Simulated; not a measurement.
# Cost against accuracy in the optics of PbS (Galena), part 2 of 2

How far do the settings move the optical read-outs of PbS (Galena)? The cell comes from an older database entry, whose edges can differ from later determinations, mostly by under a per cent.

DFT, PBE, plane-wave PAW, default files, scalar-relativistic, independent-particle optical response without local fields.

So far. Step 5 (Functional LDA): ε∞ goes from 17.9 to 20.7, the least direct gap goes from 0.358 to 0.232 eV, the onset goes from 0.567 to 0.437 eV and the main peak goes from 3.02 to 2.86 eV, at 1.7 times the base run's time. Step 6 (Functional r2SCAN): ε∞ goes from 17.9 to 14.5, the least direct gap goes from 0.358 to 0.611 eV, the onset goes from 0.567 to 0.839 eV and the main peak goes from 3.02 to 3.41 eV, at 2.4 times the base run's time.

The database entry behind the starting cell differs from later determinations by our own check (about 0.1 % short), so it need not match the best structure at ambient conditions.

In doubt: masses and optical values from hybrid runs of this build are listed as unsure, which bears on optical spectra.

### 7. Spin-orbit coupling

Does spin-orbit coupling matter here? It needs spinor wave functions, so it costs several times more.

This step: DFT, PBE, plane-wave PAW, default files, with spin-orbit coupling, independent-particle optical response without local fields.

input.yaml reads:

```yaml
crystal:
  lattice:
    - [0.0, 2.96575, 2.96575]
    - [2.96575, 0.0, 2.96575]
    - [2.96575, 2.96575, 0.0]
  atoms:
    - { symbol: Pb, position: [0.0, 0.0, 0.0] }
    - { symbol: S, position: [0.5, 0.5, 0.5] }
kpoints:
  mp_grid: { grid: [7, 7, 7] }
scf:
  occupations: { method: fixed }
hamiltonian:
  xc: pbe
  pseudopotentials: { kind: paw_fr }
magnetization:
  noncollinear: true
  spin_orbit: true
output:
  optics:
    e_range: [0, 20]
    de: 0.05
    sigma: 0.1
    nscf_kmesh: { grid: [8, 8, 8] }
    bands: { spectra_wanted_up_to: 20 }
```

The run is started by

```console
dft run input.yaml --threads 4 --pin off --max-ram 8192MiB --backend cpu --events-out ev --progress --plain --runs-dir out
```

Numbers of over 12 decimals in the logs are rounded to 6 here.

Log:

```text
[...]
Crystal: 2 atoms, lattice volume = 52.172 Å³
Basis set: ecut = 420 eV, 965 PW (Γ)
Bands: 28, of which v1, the nominal top of the filled ones, is band 20 counted from 1 (19 counted from 0)
[...]
k-points: 20 of 343
[...]
SCF 1 converged in 9 iterations: F = -12848.037325 eV  dr2 = 7.76e-13
[...]
SCF converged after 9 iterations
Magnetization: |M| = 0.0000 μB,  M = (+0.0000, +0.0000, +0.0000) μB
[...]
Free energy (F): -12848.037325 eV
[...]
Fermi energy:    8.055909 eV
[...]
(head of the table of spectra)
# eps_inf(xx yy zz) = 35.698387 35.698387 35.698387
# eps_inf_bands = all
# eps_inf_summed_bands(xx yy zz) = 35.629696 35.629696 35.629696
# eps_inf_completed(xx yy zz) = 35.698387 35.698387 35.698387
# k_sum = mesh_cells
# eps2_relative_error = 0.0016
# eps_inf_relative_error = 0.0074
# f_sum_n_eff(xx yy zz) = 16.926326 16.926326 16.926326 of n_electrons = 20.000000
# f_sum_n_eff_momentum_only(xx yy zz) = 13.467608 13.467608 13.467608
# n_bands = 70
# n_bands_set_by = photon_energy
# valid_up_to_ev = 25.715208
# evaluated_top_ev = 49.800000
# all_electron_strengths = true
# band_completion = completed
# lanczos_steps = 7
# wanted_up_to_ev = 20.000000
# change_inside_cells = 0.0006 (estimated)
```

Wall time 45 s (4 threads of Intel Xeon Platinum 8488C (Sapphire Rapids), shared host); peak memory 1.2 GiB; 2.9 min of CPU time.

Read-outs, printed or worked out from the files:

| Item | Value |
| --- | --- |
| electronic dielectric constant ε∞, mean over x, y and z (by symmetry where fewer were run) | 35.70 |
| absorption onset, first axis (α over 10⁴ cm⁻¹, or the direct gap if that lies higher) | 0.1447 eV |
| main peak of Im epsilon, first axis | 2.750 eV |
| centre of weight of the strongest loss peak in the window | 15.28 eV |
| photocurrent from vertical transitions in a film 500 nm thick on a perfect mirror (two passes), AM1.5G, no front reflection, all carriers collected | 68.85 mA/cm² |
| least direct gap on the mesh | 0.08998 eV |
| bands summed | 70 |
| spectra valid up to | 25.72 eV |
| program's estimate of the k-sum error in Im epsilon | 0.16 % |
| electrons in the f-sum | 16.93 |

The Im ε has structure finer than the step of the table below, so its rows give means over 1 eV, whole bins alone (the curve runs from 0 to 20 eV). Peaks (eV: height): base run 3.0: 37.6; spin-orbit coupling 2.8: 32.7.

The runs together. The Im ε by photon energy; means over each step:

```
photon energy (eV)  base run  spin-orbit coupling
                 1      2.98                 10.9
                 2      12.1                 18.6
                 3      30.2                 25.1
                 4      12.7                 9.82
                 5      5.62                 5.70
                 6      3.17                 3.30
                 7      3.22                 2.85
                 8      2.65                 2.99
                 9      3.21                 3.46
                10      2.32                 2.14
                11      1.87                 1.78
                12      1.46                 1.52
                13     0.897                0.955
                14     0.516                0.561
                15     0.389                0.405
                16     0.313                0.353
                17     0.246                0.371
                18     0.407                0.426
                19     0.629                0.563
```

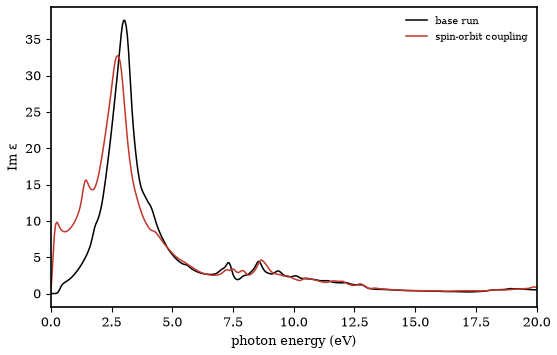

Im ε against photon energy.

ε∞ goes from 17.9 to 35.7, the least direct gap goes from 0.358 to 0.0900 eV, the onset goes from 0.567 to 0.145 eV and the main peak goes from 3.02 to 2.75 eV, at 12 times the base run's time.

### 8. Cost and result

Times are for 4 threads of Intel Xeon Platinum 8488C (Sapphire Rapids), shared host. The series side by side:

| no. | run | electronic dielectric constant ε∞, mean over x, y and z (by symmetry where fewer were run) | least direct gap on the mesh (eV) | time | memory (GiB) |
| --- | --- | --- | --- | --- | --- |
| 1 | spectrum | 17.87 | 0.3578 | 3.7 s | 0.68 |
| 2 | base functional on a coarse mesh, 7×7×7 (k not converged) | 15.93 | 0.9518 | 1.1 s | 0.38 |
| 3 | hybrid HSE06 (k not converged) | 11.99 | 1.306 | 3.5 min | 1.3 |
| 4 | functional LDA | 20.72 | 0.2316 | 6.2 s | 0.67 |
| 5 | functional r2SCAN | 14.49 | 0.6107 | 8.8 s | 0.81 |
| 6 | spin-orbit coupling | 35.70 | 0.08998 | 45 s | 1.2 |

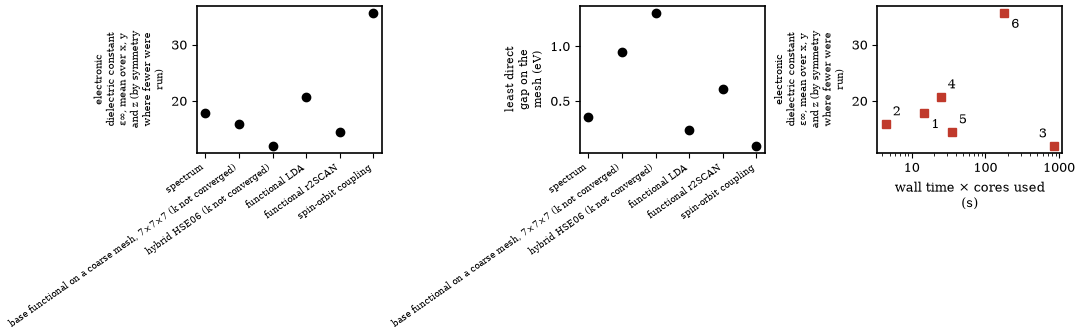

The series as plots; the last panel sets the first result against cost, with the runs numbered as in the table.

### 9. Results

```json
{"electronic dielectric constant ε∞, mean over x, y and z (by symmetry where fewer were run) (independent particles)": "17.9", "absorption onset, first axis (α over 10⁴ cm⁻¹, or the direct gap if that lies higher)": "0.567 eV", "main peak of Im epsilon, first axis": "3.02 eV", "centre of weight of the strongest loss peak in the window, first axis": "15.4 eV", "photocurrent from vertical transitions in a film 500 nm thick on a perfect mirror (two passes), AM1.5G, no front reflection, all carriers collected": "62.9 mA/cm²"}
```

ε∞ moves most in “spin-orbit coupling” (+100 %), “hybrid HSE06, against base functional on a coarse mesh, 7×7×7” (-25 %) and “functional r2SCAN” (-19 %). The absorption coefficient passes 10⁴ cm⁻¹ at 0.57 eV, in the infrared, so it absorbs across the visible. Across the runs of step 8 the electronic dielectric constant ε∞, mean over x, y and z (by symmetry where fewer were run) runs from 12.0 (hybrid HSE06 (k not converged)) to 35.7 (spin-orbit coupling), while the wall time spans a factor of 191. Excitons and phonon-assisted transitions are missing, and so are local fields; PBE gaps are as a rule too small, which pulls the onset down and ε∞ up, while the missing spin-orbit coupling works the other way with such heavy atoms. In the base run ε includes the program's bounded estimate of what the bands above those summed add. Spin-orbit coupling is left out of the base run although heavy atoms are present.

[Logs are printed without paths, hosts, clocks, repeated set-up lines and the standing remarks that a program may print on its own settings, such as how far it seeks lower states.]

[Hosts, paths, dates, database ids (printed as entryN), source tags and the programs' standing remarks are cut or masked in the printed files.]
